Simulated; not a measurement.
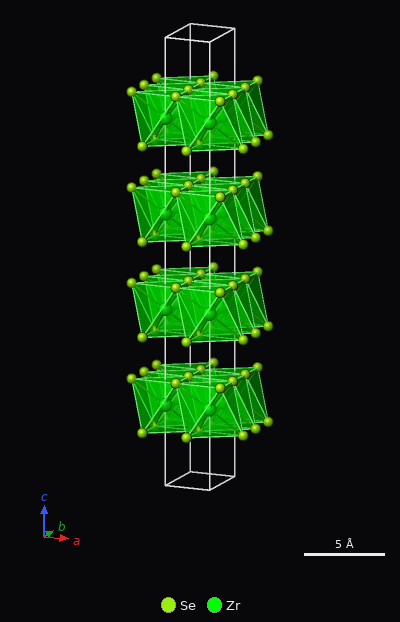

Figure 1. The starting structure (polyhedral view of the 1 × 2 repeat of the cell, with the vacuum cut short, seen slightly off an axis; polyhedra are completed across the faces of the cell). An atom can appear more than once, as a periodic image.

**Geometry relaxation, with input and output: ZrSe2 (part 1 of 3)**

System: ZrSe2 (slab, 12 atoms in the cell).
Method: DFT LDA, scalar-relativistic, plane waves, PAW, no spin polarisation.

The structure derives from an entry of the Crystallography Open Database.

The input:
```yaml
crystal:
  lattice:
    - [3.7409588451, 0.0, 0.0]
    - [-1.8704794226, 3.2397653944, 0.0]
    - [0.0, 0.0, 68.6109370448]
  atoms:
    - { symbol: Se, position: [0.6666666667, 0.3333333333, 0.3445675538] }
    - { symbol: Zr, position: [0.0, 0.0, 0.367890606] }
    - { symbol: Se, position: [0.3333333333, 0.6666666667, 0.39115521] }
    - { symbol: Se, position: [0.6666666667, 0.3333333333, 0.4327435577] }
    - { symbol: Zr, position: [0.0, 0.0, 0.4560060887] }
    - { symbol: Se, position: [0.3333333333, 0.6666666667, 0.4792667668] }
    - { symbol: Se, position: [0.6666666667, 0.3333333333, 0.5207332332] }
    - { symbol: Zr, position: [0.0, 0.0, 0.5439939113] }
    - { symbol: Se, position: [0.3333333333, 0.6666666667, 0.5672564423] }
    - { symbol: Se, position: [0.6666666667, 0.3333333333, 0.60884479] }
    - { symbol: Zr, position: [0.0, 0.0, 0.632109394] }
    - { symbol: Se, position: [0.3333333333, 0.6666666667, 0.6554324462] }
  periodic: [true, true, false]
basis:
  ecutwfc: 420
kpoints:
  mp_grid: { grid: [12, 12, 1] }
hamiltonian:
  xc: lda
scf:
  occupations: { method: gaussian, width: 0.01 }
output:
  forces: true
  stress: true
  eigenvalues: true
  write_density: true
  write_potential: true
  elf: true
  volumetric_format: npy
relax:
  adjacent_minimum: "off"
  f_tol: 0.005
  max_steps: 50
  cell: { stress_2d_tol: 0.02 }
```

Launched with:
```bash
dft run input.yaml --threads 8 --pin off --max-ram 22528MiB --backend cpu --events-out ev --progress --plain --runs-dir out
```

Log:
```
Engine: dft, x86_64-unknown-linux-gnu
Pseudopotentials: kind: paw
Pseudopotential: Se, paw, valence charge 16, recommended cutoff 420 eV (normal), Se.paw
Pseudopotential: Zr, paw, valence charge 12, recommended cutoff 420 eV (normal), Zr.paw
Functional definition: SPW92
  exchange = slater_x
  correlation = pw_c
Crystal: 12 atoms, lattice volume = 831.553 Å³
Basis set: ecut = 420 eV, 16357 PW (Γ)
Bands: 106, of which v1, the nominal top of the filled ones, is band 88 counted from 1 (87 counted from 0)
Symmetry: 12 space group operations
Space group: P-3m1 (ITA 164), of the structure as read, at distance tolerance 9.4e-5 Å
k-points: 19 of 144
Non-local potential: Se, projectors of the file, l = 0: 2, l = 1: 2, l = 2: 3, l = 3: 1
Non-local potential: Zr, projectors of the file, l = 0: 3, l = 1: 2, l = 2: 2, l = 3: 2
PAW form: soft (Blöchl's): semilocal exchange-correlation on the pseudo side does not see the compensation charge
PAW frozen core: Se, regenerated for the run's functional, and the local potential with it (the file was generated under x = pbe(κ = 0.804, μ = 0.2195149727645171), c = pbe(β = 0.06672455060314922))
PAW frozen core: Zr, regenerated for the run's functional, and the local potential with it (the file was generated under x = pbe(κ = 0.804, μ = 0.2195149727645171), c = pbe(β = 0.06672455060314922))
PAW one-centre angular grid: Se, 590 points (default); XC on 64 Gauss nodes
PAW one-centre angular grid: Zr, 590 points (default); XC on 64 Gauss nodes
Initial density: superposition of atomic densities (neutral atoms: chi_scale 0, normalization atom), corrected by the library's trained network
Initial wavefunctions: pseudopotential atomic-orbital guess
Functional: x = slater, c = lda
SCF iter   1: F=—  HF=-59391.895931 eV  |F-HF|=—  |Δ(HF+E_count)|=         —  Δρ=2.79e-3  dr2=3.83e-2  ethr=1.77e-3  ⟨swp⟩=9.9  Hψ=9026  notcnv=0  defer=61
preconditioner: auto → Resta (q_TF=auto, 2.106 Å⁻¹)  ε∞=2.8  [insulator: Δε(μ)=0.122 eV  Ē_g=7.696 eV  σ=0.010 eV  W_gap=1.00  n_scr=146 (ndim 8)  ℏωp=10.3 eV  f_vac=0.642  D(μ)=0.00/eV (n_scr^D=0)  ε∞_Penn≈2.8  vacuum switching on, ρ_ref=4.3e-3 e/Å³]
SCF iter   2: F=—  HF=-59391.867920 eV  |F-HF|=—  |Δ(HF+E_count)|=   2.80e-2  Δρ=1.50e-3  dr2=3.25e-2  ethr=2.18e-5  ⟨swp⟩=4.0  Hψ=5354  notcnv=0  defer=233
SCF iter   3: F=—  HF=-59391.868272 eV  |F-HF|=—  |Δ(HF+E_count)|=   3.53e-4  Δρ=9.28e-4  dr2=3.64e-2  ethr=1.85e-5  ⟨swp⟩=2.9  Hψ=2409  notcnv=0  defer=233
SCF iter   4: F=—  HF=-59391.865733 eV  |F-HF|=—  |Δ(HF+E_count)|=   2.54e-3  Δρ=2.37e-4  dr2=1.41e-3  ethr=1.85e-5  ⟨swp⟩=3.0  Hψ=2629  notcnv=0  defer=233
SCF iter   5: F=—  HF=-59391.865650 eV  |F-HF|=—  |Δ(HF+E_count)|=   8.27e-5  Δρ=1.15e-4  dr2=2.41e-4  ethr=7.99e-7  ⟨swp⟩=2.9  Hψ=2783  notcnv=0  defer=233
SCF iter   6: F=—  HF=-59391.865650 eV  |F-HF|=—  |Δ(HF+E_count)|=   1.46e-7  Δρ=5.51e-5  dr2=5.95e-5  ethr=1.37e-7  ⟨swp⟩=3.0  Hψ=2697  notcnv=0  defer=233
SCF iter   7: F=—  HF=-59391.865803 eV  |F-HF|=—  |Δ(HF+E_count)|=   1.52e-4  Δρ=2.14e-5  dr2=5.56e-6  ethr=3.38e-8  ⟨swp⟩=3.6  Hψ=3877  notcnv=0  defer=233
SCF iter   8: F=—  HF=-59391.865804 eV  |F-HF|=—  |Δ(HF+E_count)|=   1.14e-6  Δρ=6.88e-6  dr2=6.19e-7  ethr=3.16e-9  ⟨swp⟩=3.3  Hψ=3358  notcnv=0  defer=233
SCF iter   9: F=—  HF=-59391.865804 eV  |F-HF|=—  |Δ(HF+E_count)|=   4.43e-7  Δρ=2.83e-6  dr2=1.00e-7  ethr=3.52e-10  ⟨swp⟩=2.9  Hψ=2758  notcnv=0  defer=233
iter 10 did not close the SCF: its close was put off until two iterations running show no level that it waits for move by more than its bar (scf_convergence_deferred on its scf_iter line)
SCF iter  10: F=-59391.865804 eV  HF=-59391.865804 eV  |F-HF|=4.63e-8  |Δ(HF+E_count)|=   1.24e-7  Δρ=1.38e-6  dr2=6.76e-8  ethr=5.68e-11  ⟨swp⟩=23.3  Hψ=18836  notcnv=0
iter 11 did not close the SCF: its close was put off until two iterations running show no level that it waits for move by more than its bar (scf_convergence_deferred on its scf_iter line)
SCF iter  11: F=-59391.865804 eV  HF=-59391.865804 eV  |F-HF|=1.31e-9  |Δ(HF+E_count)|=   1.80e-9  Δρ=4.03e-7  dr2=3.07e-9  ethr=3.84e-11  ⟨swp⟩=8.6  Hψ=13026  notcnv=0
SCF iter  12: F=-59391.865804 eV  HF=-59391.865804 eV  |F-HF|=1.46e-11  |Δ(HF+E_count)|=   1.51e-9  Δρ=1.55e-7  dr2=3.40e-10  ethr=1.75e-12  ⟨swp⟩=7.4  Hψ=12055  notcnv=0
SCF 1 converged in 12 iterations: F = -59391.865804 eV  dr2 = 3.40e-10
  greatest PAW one-centre occupation: 1.000 electrons in one spin orbital (limit 2), on the Se atom at site 6 (counted from 0), in its partial waves of l = 2
relax step   1: F+E_penalty+E_count = -59391.86580430 eV  Δ(F+E_penalty+E_count) = +0.000e0 eV  max|allowed force component| = 4.553e-1 eV/Å  Δτ_max = 0.0000 Å  P = -7.078 N/m  Ω = 831.553 Å³  fix = [c, alpha, beta]  reactions: c +0.000 N/m  (12 SCF iters, dr2 threshold 1.00e-7 eV, accepted)
Crystal: 12 atoms, lattice volume = 802.297 Å³
Basis set: ecut = 420 eV, 15673 PW (Γ)
Initial density: handed on by an earlier stage of this run
Initial wavefunctions: those handed on with the density
iter 1 solved again at ethr=3.72e-4 eV; its pass at ethr=3.10e-3 eV (dr2=6.54e-1 eV) is discarded
SCF iter   1: F=—  HF=-59391.842309 eV  |F-HF|=—  |Δ(HF+E_count)|=         —  Δρ=4.81e-3  dr2=6.58e-1  ethr=3.72e-4  ⟨swp⟩=4.9  Hψ=9888  notcnv=0  defer=4
preconditioner: auto → Resta (q_TF=auto, 2.119 Å⁻¹)  ε∞=2.7  [insulator: Δε(μ)=0.069 eV  Ē_g=7.985 eV  σ=0.010 eV  W_gap=1.00  n_scr=148 (ndim 8)  ℏωp=10.5 eV  f_vac=0.647  D(μ)=0.00/eV (n_scr^D=0)  ε∞_Penn≈2.7  vacuum switching on, ρ_ref=4.6e-3 e/Å³]
SCF iter   2: F=—  HF=-59391.751018 eV  |F-HF|=—  |Δ(HF+E_count)|=   9.13e-2  Δρ=2.68e-3  dr2=2.06e-1  ethr=3.72e-4  ⟨swp⟩=6.2  Hψ=4054  notcnv=0  defer=23
SCF iter   3: F=—  HF=-59391.725106 eV  |F-HF|=—  |Δ(HF+E_count)|=   2.59e-2  Δρ=1.44e-3  dr2=3.95e-2  ethr=1.17e-4  ⟨swp⟩=5.2  Hψ=3430  notcnv=0  defer=112
SCF iter   4: F=—  HF=-59391.720509 eV  |F-HF|=—  |Δ(HF+E_count)|=   4.60e-3  Δρ=7.20e-4  dr2=1.01e-2  ethr=2.25e-5  ⟨swp⟩=3.0  Hψ=3255  notcnv=0  defer=237
SCF iter   5: F=—  HF=-59391.719379 eV  |F-HF|=—  |Δ(HF+E_count)|=   1.13e-3  Δρ=3.07e-4  dr2=1.55e-3  ethr=5.73e-6  ⟨swp⟩=2.9  Hψ=2933  notcnv=0  defer=238
SCF iter   6: F=—  HF=-59391.719210 eV  |F-HF|=—  |Δ(HF+E_count)|=   1.69e-4  Δρ=1.30e-4  dr2=2.38e-4  ethr=8.82e-7  ⟨swp⟩=3.0  Hψ=2962  notcnv=0  defer=238
SCF iter   7: F=—  HF=-59391.719363 eV  |F-HF|=—  |Δ(HF+E_count)|=   1.52e-4  Δρ=5.03e-5  dr2=2.27e-5  ethr=1.35e-7  ⟨swp⟩=2.9  Hψ=3154  notcnv=0  defer=238
SCF iter   8: F=—  HF=-59391.719370 eV  |F-HF|=—  |Δ(HF+E_count)|=   7.82e-6  Δρ=1.43e-5  dr2=4.25e-6  ethr=1.29e-8  ⟨swp⟩=3.1  Hψ=3151  notcnv=0  defer=238
iter 9 did not close the SCF: its close was put off until two iterations running show no level that it waits for move by more than its bar (scf_convergence_deferred on its scf_iter line)
SCF iter   9: F=-59391.719372 eV  HF=-59391.719372 eV  |F-HF|=2.36e-7  |Δ(HF+E_count)|=   1.62e-6  Δρ=5.11e-6  dr2=8.15e-7  ethr=6.82e-10  ⟨swp⟩=30.9  Hψ=24612  notcnv=0
iter 10 did not close the SCF: its close was put off until two iterations running show no level that it waits for move by more than its bar (scf_convergence_deferred on its scf_iter line)
SCF iter  10: F=-59391.719372 eV  HF=-59391.719372 eV  |F-HF|=3.31e-8  |Δ(HF+E_count)|=   2.03e-7  Δρ=2.11e-6  dr2=8.81e-8  ethr=4.63e-10  ⟨swp⟩=11.2  Hψ=16553  notcnv=0
SCF iter  11: F=-59391.719372 eV  HF=-59391.719372 eV  |F-HF|=5.52e-9  |Δ(HF+E_count)|=   7.10e-8  Δρ=7.90e-7  dr2=1.66e-8  ethr=5.00e-11  ⟨swp⟩=9.4  Hψ=13734  notcnv=0
SCF 2 converged in 11 iterations: F = -59391.719372 eV  dr2 = 1.66e-8
[... from here on the iterations of each SCF are left out, up to the last one ...]
relax step   2: F+E_penalty+E_count = -59391.71937232 eV  Δ(F+E_penalty+E_count) = +1.464e-1 eV  max|allowed force component| = 9.593e-1 eV/Å  Δτ_max = 0.1914 Å  P = +10.124 N/m  Ω = 802.297 Å³  energy of the carried Pulay correction = +1.929e-3 eV  fix = [c, alpha, beta]  (11 SCF iters, dr2 threshold 1.20e-6 eV, rejected (line search))
Crystal: 12 atoms, lattice volume = 807.813 Å³
Basis set: ecut = 420 eV, 15817 PW (Γ)
preconditioner: auto → Resta (q_TF=auto, 2.116 Å⁻¹)  ε∞=2.7  [insulator: Δε(μ)=0.048 eV  Ē_g=7.930 eV  σ=0.010 eV  W_gap=1.00  n_scr=148 (ndim 8)  ℏωp=10.5 eV  f_vac=0.644  D(μ)=0.01/eV (n_scr^D=0)  ε∞_Penn≈2.7  vacuum switching on, ρ_ref=4.6e-3 e/Å³]
preconditioner: auto → LDOS  [insulator: Δε(μ)=0.048 eV  Ē_g=7.834 eV  σ=0.010 eV  W_gap=0.65  n_scr=148 (ndim 8)  ℏωp=10.5 eV  f_vac=0.644  D(μ)=2.49/eV (n_scr^D=16)  ε∞_Penn≈2.8  β→1.0]
the search or the solves at the SCF's close seem to have found levels that the self-consistency loop had missed (the run counts 1). By its estimate they hold under 1e-12 electrons; where the run keeps them, the occupations were computed again with them
SCF 3 converged in 16 iterations: F = -59391.956521 eV  dr2 = 4.84e-15
relax step   3: F+E_penalty+E_count = -59391.95652050 eV  Δ(F+E_penalty+E_count) = -9.072e-2 eV  max|allowed force component| = 7.600e-2 eV/Å  Δτ_max = 0.0914 Å  P = +0.111 N/m  Ω = 807.813 Å³  energy of the carried Pulay correction = +1.560e-3 eV  fix = [c, alpha, beta]  reactions: c +0.000 N/m  (16 SCF iters, accepted)
Crystal: 12 atoms, lattice volume = 813.884 Å³
Basis set: ecut = 420 eV, 15949 PW (Γ)
preconditioner: auto → Resta (q_TF=auto, 2.114 Å⁻¹)  ε∞=2.8  [insulator: Δε(μ)=0.070 eV  Ē_g=7.871 eV  σ=0.010 eV  W_gap=1.00  n_scr=148 (ndim 8)  ℏωp=10.4 eV  f_vac=0.646  D(μ)=0.00/eV (n_scr^D=0)  ε∞_Penn≈2.8  vacuum switching on, ρ_ref=4.5e-3 e/Å³]
SCF 4 converged in 8 iterations: F = -59391.960480 eV  dr2 = 1.74e-7
  Residual-converged pass: ⟨swp⟩=1.0  Hψ=2090  notcnv=0  max |occ|·‖R‖ = 7.0e-9 eV (tolerance 1.0e-8 eV)  dr2=1.74e-7  dr2_onsite=7.16e-9  max |Δocc| = 4.1e-18
relax step   4: F+E_penalty+E_count = -59391.96048035 eV  Δ(F+E_penalty+E_count) = -3.960e-3 eV  max|allowed force component| = 4.612e-2 eV/Å  Δτ_max = 0.0465 Å  P = +0.112 N/m  Ω = 813.884 Å³  energy of the carried Pulay correction = +1.157e-3 eV  fix = [c, alpha, beta]  reactions: c +0.000 N/m  (8 SCF iters, dr2 threshold 3.61e-7 eV, accepted)
Crystal: 12 atoms, lattice volume = 812.835 Å³
Basis set: ecut = 420 eV, 15937 PW (Γ)
preconditioner: auto → Resta (q_TF=auto, 2.114 Å⁻¹)  ε∞=2.8  [insulator: Δε(μ)=0.051 eV  Ē_g=7.871 eV  σ=0.010 eV  W_gap=1.00  n_scr=148 (ndim 8)  ℏωp=10.4 eV  f_vac=0.646  D(μ)=0.01/eV (n_scr^D=0)  ε∞_Penn≈2.8  vacuum switching on, ρ_ref=4.5e-3 e/Å³]
the search or the solves at the SCF's close seem to have found levels that the self-consistency loop had missed (the run counts 1). By its estimate they hold under 1e-12 electrons; where the run keeps them, the occupations were computed again with them
SCF 5 converged in 7 iterations: F = -59391.961450 eV  dr2 = 7.84e-8
relax step   5: F+E_penalty+E_count = -59391.96144953 eV  Δ(F+E_penalty+E_count) = -9.692e-4 eV  max|allowed force component| = 3.888e-3 eV/Å  Δτ_max = 0.0177 Å  P = +0.028 N/m  Ω = 812.835 Å³  energy of the carried Pulay correction = +1.226e-3 eV  fix = [c, alpha, beta]  reactions: c +0.000 N/m  (7 SCF iters, dr2 threshold 1.33e-7 eV, accepted)
Crystal: 12 atoms, lattice volume = 813.124 Å³
preconditioner: auto → Resta (q_TF=auto, 2.114 Å⁻¹)  ε∞=2.8  [insulator: Δε(μ)=0.054 eV  Ē_g=7.870 eV  σ=0.010 eV  W_gap=1.00  n_scr=148 (ndim 8)  ℏωp=10.4 eV  f_vac=0.646  D(μ)=0.00/eV (n_scr^D=0)  ε∞_Penn≈2.8  vacuum switching on, ρ_ref=4.5e-3 e/Å³]
SCF 6 converged in 9 iterations: F = -59391.961454 eV  dr2 = 1.61e-10
relax step   6: F+E_penalty+E_count = -59391.96145437 eV  Δ(F+E_penalty+E_count) = -4.847e-6 eV  max|allowed force component| = 1.122e-3 eV/Å  Δτ_max = 0.0035 Å  P = -0.005 N/m  Ω = 813.124 Å³  energy of the carried Pulay correction = +1.207e-3 eV  fix = [c, alpha, beta]  reactions: c -0.000 N/m  (9 SCF iters, dr2 threshold 1.95e-10 eV, accepted)
Initial wavefunctions: pseudopotential atomic-orbital guess (no wavefunctions were taken with the density)
iter 1 solved again at ethr=8.69e-7 eV; its pass at ethr=3.10e-3 eV (dr2=1.53e-3 eV) is discarded
SCF iter   1: F=—  HF=-59391.960119 eV  |F-HF|=—  |Δ(HF+E_count)|=         —  Δρ=1.30e-5  dr2=1.87e-7  ethr=8.69e-7  ⟨swp⟩=6.1  Hψ=17534  notcnv=0
eigensolver tolerance schedule: the retry pair's looser diagonalisation over-reported the residual by 8198.85 of it (diagonalisation noise at an unbounded share of the residual, at the tolerance the schedule requests for it); recorded, not acted on — ethr = c·dr2/N_el stays at c = 1.0e-1
preconditioner: auto → Resta (q_TF=auto, 2.114 Å⁻¹)  ε∞=2.8  [insulator: Δε(μ)=0.053 eV  Ē_g=7.870 eV  σ=0.010 eV  W_gap=1.00  n_scr=148 (ndim 8)  ℏωp=10.4 eV  f_vac=0.646  D(μ)=0.00/eV (n_scr^D=0)  ε∞_Penn≈2.8  vacuum switching on, ρ_ref=4.5e-3 e/Å³]
SCF iter   2: F=—  HF=-59391.960278 eV  |F-HF|=—  |Δ(HF+E_count)|=   1.59e-4  Δρ=7.01e-6  dr2=8.65e-8  ethr=1.06e-10  ⟨swp⟩=5.2  Hψ=6718  notcnv=0
SCF iter   3: F=—  HF=-59391.960278 eV  |F-HF|=—  |Δ(HF+E_count)|=   4.75e-8  Δρ=2.66e-6  dr2=3.52e-8  ethr=4.92e-11  ⟨swp⟩=2.9  Hψ=2807  notcnv=0
SCF iter   4: F=—  HF=-59391.960278 eV  |F-HF|=—  |Δ(HF+E_count)|=  5.17e-10  Δρ=9.63e-7  dr2=7.69e-9  ethr=2.00e-11  ⟨swp⟩=2.9  Hψ=2892  notcnv=0
SCF iter   5: F=—  HF=-59391.960278 eV  |F-HF|=—  |Δ(HF+E_count)|=  9.24e-10  Δρ=2.56e-7  dr2=5.56e-9  ethr=4.37e-12  ⟨swp⟩=3.2  Hψ=3215  notcnv=0
SCF iter   6: F=—  HF=-59391.960278 eV  |F-HF|=—  |Δ(HF+E_count)|=  2.69e-10  Δρ=1.16e-7  dr2=6.15e-11  ethr=3.16e-12  ⟨swp⟩=2.0  Hψ=2524  notcnv=0
SCF iter   7: F=—  HF=-59391.960278 eV  |F-HF|=—  |Δ(HF+E_count)|=   1.05e-9  Δρ=2.60e-8  dr2=1.22e-11  ethr=1.00e-12  ⟨swp⟩=2.0  Hψ=2458  notcnv=0
SCF iter   8: F=—  HF=-59391.960278 eV  |F-HF|=—  |Δ(HF+E_count)|=  1.16e-10  Δρ=1.39e-8  dr2=2.95e-12  ethr=1.00e-12  ⟨swp⟩=1.5  Hψ=2080  notcnv=0
SCF iter   9: F=—  HF=-59391.960278 eV  |F-HF|=—  |Δ(HF+E_count)|=   1.01e-9  Δρ=5.83e-9  dr2=2.08e-12  ethr=1.00e-12  ⟨swp⟩=8.6  Hψ=10324  notcnv=0
SCF iter  10: F=-59391.960278 eV  HF=-59391.960278 eV  |F-HF|=1.86e-9  |Δ(HF+E_count)|=  3.93e-10  Δρ=1.69e-9  dr2=5.25e-14  ethr=1.00e-12  ⟨swp⟩=5.0  Hψ=7482  notcnv=0
SCF 7 converged in 10 iterations: F = -59391.960278 eV  dr2 = 5.25e-14
relax step   7: F+E_penalty+E_count = -59391.96027780 eV  Δ(F+E_penalty+E_count) = +1.177e-3 eV  max|allowed force component| = 1.174e-3 eV/Å  Δτ_max = 0.0000 Å  P = -0.009 N/m  Ω = 813.124 Å³  fix = [c, alpha, beta]  reactions: c -0.000 N/m  stress off target by 8.66e-3 N/m on what of the cell is left free  SCF on the basis re-selected at this cell (its energy is not comparable with the rows above)  (10 SCF iters)
```

The LDA cell relaxation behind this (12 atoms in its input) needed 3.3 min of wall time on 8 threads of Intel Xeon Platinum 8259CL (Skylake/Cascade Lake), with a peak memory of 4.1 GiB. The host was shared, so the time is rough. The program was a development build.
